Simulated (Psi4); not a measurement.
# C2H3N (acetonitrile): r2SCAN/def2-TZVP

What is the vertical ionisation energy of C2H3N (acetonitrile) at r2SCAN/def2-TZVP? 

The calculation is run with Psi4 1.11.

2 further runs of the same task are left out: 2 set aside as unsound or not needed.

**Experimental background.**

NIST CCCBDB quotes, for the gas: dipole moment 3.92 D.

The runs below are set against these values where they give the same quantity.

**1. Starting point**

The species is C2H3N (6 atoms), meant as a singlet with charge 0. SMILES: `CC#N`. The coordinates come from a PBE0-D4/def2-TZVP relaxation.

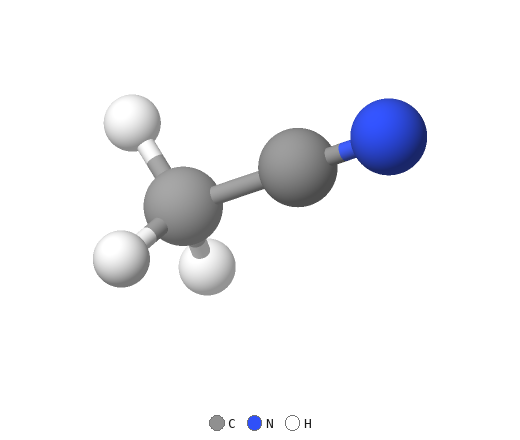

The structure, seen from a chosen angle (carbon grey, nitrogen blue, hydrogen white).

**2. The energy at r2SCAN/def2-TZVP**

Input file calc.dat:

```
memory 2200 mb

molecule m {
  0 1
  C     -0.53089966     0.63362517    -0.40491162
  C      1.04864682    -1.25139554     0.79988327
  N      2.30094943    -2.74607442     1.75496975
  H      0.21943500     1.10125680    -2.26735010
  H     -2.45101258    -0.08494319    -0.62213563
  H     -0.58711901     2.34751228     0.73954432
  units bohr
  symmetry c1
}

set basis def2-TZVP
set puream true
set e_convergence 1e-09
set d_convergence 1e-08
set scf_type pk
set dft_radial_points 99
set dft_spherical_points 590

energy_value, wavefunction = energy('r2scan', return_wfn=True)
oeprop(wavefunction, 'DIPOLE', 'MULLIKEN_CHARGES', 'QUADRUPOLE', title='R2SCAN')
print_variables()
```

Launch:

```sh
$ psi4 calc.dat calc.out -n 1
```

calc.out:

```text
[...]
  Running in c1 symmetry.
[...]
  Nuclear repulsion =   58.755196711164928
[...]
  Multiplicity = 1
[...]
  Nalpha       = 11
  Nbeta        = 11
[...]
    Number of basis functions: 111
[...]
   @RKS iter   1:  -132.42595327325355   -3.62817e-01   7.18866e-03 ADIIS/DIIS
[...]
   @RKS iter  11:  -132.72311833359328   -1.44951e-12   1.10871e-09 DIIS
[...]
    Orbital Energies [Eh]
    ---------------------
    Doubly Occupied:
       1A    -14.155354     2A    -10.089415     3A    -10.074925
       4A     -0.874488     5A     -0.750044     6A     -0.490725
       7A     -0.439520     8A     -0.439519     9A     -0.328567
      10A     -0.307550    11A     -0.307549
[...]
  @RKS Final Energy:  -132.72311833359328
   => Energetics <=
    Nuclear Repulsion Energy =             58.7551967111649276
    One-Electron Energy =                -294.2029139704377485
    Two-Electron Energy =                 121.4686369254239935
    DFT Exchange-Correlation Energy =     -18.7440379997444353
    Empirical Dispersion Energy =           0.0000000000000000
    VV10 Nonlocal Energy =                  0.0000000000000000
    Total Energy =                       -132.7231183335932769
[...]
 Multipole Moments:
 ------------------------------------------------------------------------------------
     Multipole            Electronic (a.u.)      Nuclear  (a.u.)        Total (a.u.)
 ------------------------------------------------------------------------------------
 L = 1.  Multiply by 2.5417464519 to convert [e a0] to [Debye]
 Dipole X            :          1.7729397           -2.6916652           -0.9187255
 Dipole Y            :         -2.1157914            3.2122445            1.0964531
 Dipole Z            :          1.3523177           -2.0530443           -0.7007267
 Magnitude           :                                                    1.5928853
 L = 2.  Multiply by 1.3450342976 to convert [e a0^2] to [Debye ang]
 Quadrupole XX       :        -53.4305500           39.8621545          -13.5683954
 Quadrupole XY       :         41.5285768          -40.8633564            0.6652203
[...]
  Mulliken Charges: (a.u.)
   Center  Symbol    Alpha    Beta     Spin     Total
       1     C     3.10558  3.10558  0.00000 -0.21117
       2     C     3.08866  3.08866  0.00000 -0.17731
       3     N     3.53066  3.53066  0.00000 -0.06132
       4     H     0.42503  0.42503  0.00000  0.14993
       5     H     0.42503  0.42503  0.00000  0.14993
       6     H     0.42503  0.42503  0.00000  0.14993
   Total alpha = 11.00000, Total beta = 11.00000, Total charge =  0.00000
  Variable Map:
  ----------------------------------------------------------------------------
[...]
```

Run time: 53 s. Hardware: 1 thread of Intel Xeon Platinum 8259CL at 2.50GHz (Skylake/Cascade Lake), shared host; peak memory 0.9 GiB.

**3. The doublet cation: energy and forces at U-r2SCAN/def2-TZVP**

Input file job.json:

```json
{
 "schema_name": "qcschema_input",
 "schema_version": 1,
 "molecule": {
  "schema_name": "qcschema_molecule",
  "schema_version": 2,
  "symbols": ["C", "C", "N", "H", "H", "H"],
  "geometry": [-0.53089966, 0.63362517, -0.40491162, 1.04864682, -1.25139554, 0.79988327, 2.30094943, -2.74607442, 1.75496975, 0.219435, 1.1012568, -2.2673501, -2.45101258, -0.08494319, -0.62213563, -0.58711901, 2.34751228, 0.73954432],
  "molecular_charge": 1,
  "molecular_multiplicity": 2,
  "fix_symmetry": "c1"
 },
 "driver": "gradient",
 "model": {
  "method": "r2scan",
  "basis": "def2-TZVP"
 },
 "keywords": {
  "reference": "uks",
  "puream": true,
  "e_convergence": 1e-09,
  "d_convergence": 1e-08,
  "scf_type": "pk",
  "dft_radial_points": 99,
  "dft_spherical_points": 590,
  "maxiter": 100
 }
}
```

Launch:

```sh
$ psi4 --qcschema job.json -n 1 --memory 2200MB
```

stdout, shortened:

```text
[...]
  Running in c1 symmetry.
[...]
  Nuclear repulsion =   58.755196711164928
[...]
  Multiplicity = 2
[...]
  Nalpha       = 11
  Nbeta        = 10
[...]
    Number of basis functions: 111
[...]
   @UKS iter   1:  -132.12781811079861   -6.46820e-02   5.29840e-03 DIIS/ADIIS
[...]
   @UKS iter  29:  -132.27832700101970   -1.81899e-12   7.16401e-09 DIIS
[...]
   @S^2 Observed:                7.537875036E-01
[...]
  @UKS Final Energy:  -132.27832700101970
   => Energetics <=
    Nuclear Repulsion Energy =             58.7551967111649276
    One-Electron Energy =                -287.2887255434222880
    Two-Electron Energy =                 114.6709120637260639
    DFT Exchange-Correlation Energy =     -18.4157102324884008
    Empirical Dispersion Energy =           0.0000000000000000
    VV10 Nonlocal Energy =                  0.0000000000000000
    Total Energy =                       -132.2783270010197043
[...]
 Multipole Moments:
 ------------------------------------------------------------------------------------
     Multipole            Electronic (a.u.)      Nuclear  (a.u.)        Total (a.u.)
 ------------------------------------------------------------------------------------
 L = 1.  Multiply by 2.5417464519 to convert [e a0] to [Debye]
 Dipole X            :          1.8406315           -2.6916652           -0.8510336
 Dipole Y            :         -2.2437591            3.2122445            0.9684854
 Dipole Z            :          1.3701321           -2.0530443           -0.6829123
 Magnitude           :                                                    1.4589693
[...]
  -Total Gradient:
     Atom            X                  Y                   Z
    ------   -----------------  -----------------  -----------------
       1       -0.027762387197     0.009884986426    -0.037823121937
       2        0.092509001808    -0.108256126200     0.072101475252
       3       -0.072322848006     0.086465919964    -0.055054895686
       4       -0.001021786863     0.004032429076     0.015525591005
       5        0.010164162488     0.008982821030     0.008637468531
       6       -0.001492824836    -0.001211695212    -0.003342189708
[...]
```

The result, in JSON:

```text
{
 "driver": "gradient",
 "model": {
  "method": "r2scan",
  "basis": "def2-TZVP"
 },
 "success": true,
 "return_result": [-0.027762387196787332, 0.009884986425724319, -0.037823121936596184, 0.09250900180837568, -0.10825612620040995, 0.07210147525211547, -0.07232284800624073, 0.08646591996448183, -0.05505489568573674, -0.0010217868631669652, 0.004032429076156627, 0.015525591004619144, 0.010164162488381034, 0.008982821029695984, 0.008637468530600392, -0.0014928248359381783, -0.0012116952117014745, -0.003342189707633142],
 "properties": {
  "calcinfo_nbasis": 111,
  "calcinfo_nmo": 111,
  "calcinfo_nalpha": 11,
  "calcinfo_nbeta": 10,
  "calcinfo_natom": 6,
  "nuclear_repulsion_energy": 58.75519671116493,
  "return_energy": -132.2783270010197,
  "return_gradient": [-0.027762387196787332, 0.009884986425724319, -0.037823121936596184, 0.09250900180837568, -0.10825612620040995, 0.07210147525211547, -0.07232284800624073, 0.08646591996448183, -0.05505489568573674, -0.0010217868631669652, 0.004032429076156627, 0.015525591004619144, 0.010164162488381034, 0.008982821029695984, 0.008637468530600392, -0.0014928248359381783, -0.0012116952117014745, -0.003342189707633142],
  "scf_one_electron_energy": -287.2887255434223,
  "scf_two_electron_energy": 114.67091206372606,
  "scf_xc_energy": -18.4157102324884,
  "scf_dipole_moment": [-0.8510336136698007, 0.9684854393775821, -0.682912253768948],
  "scf_total_energy": -132.2783270010197,
  "scf_total_gradient": [-0.027762387196787332, 0.009884986425724319, -0.037823121936596184, 0.09250900180837568, -0.10825612620040995, 0.07210147525211547, -0.07232284800624073, 0.08646591996448183, -0.05505489568573674, -0.0010217868631669652, 0.004032429076156627, 0.015525591004619144, 0.010164162488381034, 0.008982821029695984, 0.008637468530600392, -0.0014928248359381783, -0.0012116952117014745, -0.003342189707633142],
  "scf_iterations": 29
 }
}
```

It took 3.4 min on 1 thread of Intel Xeon Platinum 8259CL at 2.50GHz (Skylake/Cascade Lake), shared host; peak memory 0.9 GiB.

**4. Outcome**

At r2SCAN/def2-TZVP:

| quantity | value |
| --- | --- |
| singlet C2H3N: total energy | -132.72312 Eh |
| singlet C2H3N: dipole moment | 4.05 D |
| singlet C2H3N: HOMO energy | -8.37 eV |
| singlet C2H3N: LUMO energy | 0.14 eV |
| singlet C2H3N: HOMO–LUMO gap | 8.50 eV |
| doublet cation: total energy | -132.27833 Eh |
| doublet cation: HOMO energy (highest over α and β) | -16.77 eV |
| doublet cation: LUMO energy (lowest over α and β) | -15.73 eV |
| doublet cation: ⟨S²⟩ | 0.754 |
| doublet cation: largest force on an atom | 8.208 eV/Å |
| vertical ionisation energy (to the doublet cation) | 12.103 eV |

What this shows: Removing an electron at fixed nuclei costs 12.10 eV (279 kcal/mol). The negative HOMO energy of the first species, 8.37 eV, lies 3.73 eV below that difference. At r2SCAN/def2-TZVP: Experiment gives 3.92 D for the dipole moment (NIST CCCBDB), so the computed value is 0.13 D (3 %) too high.
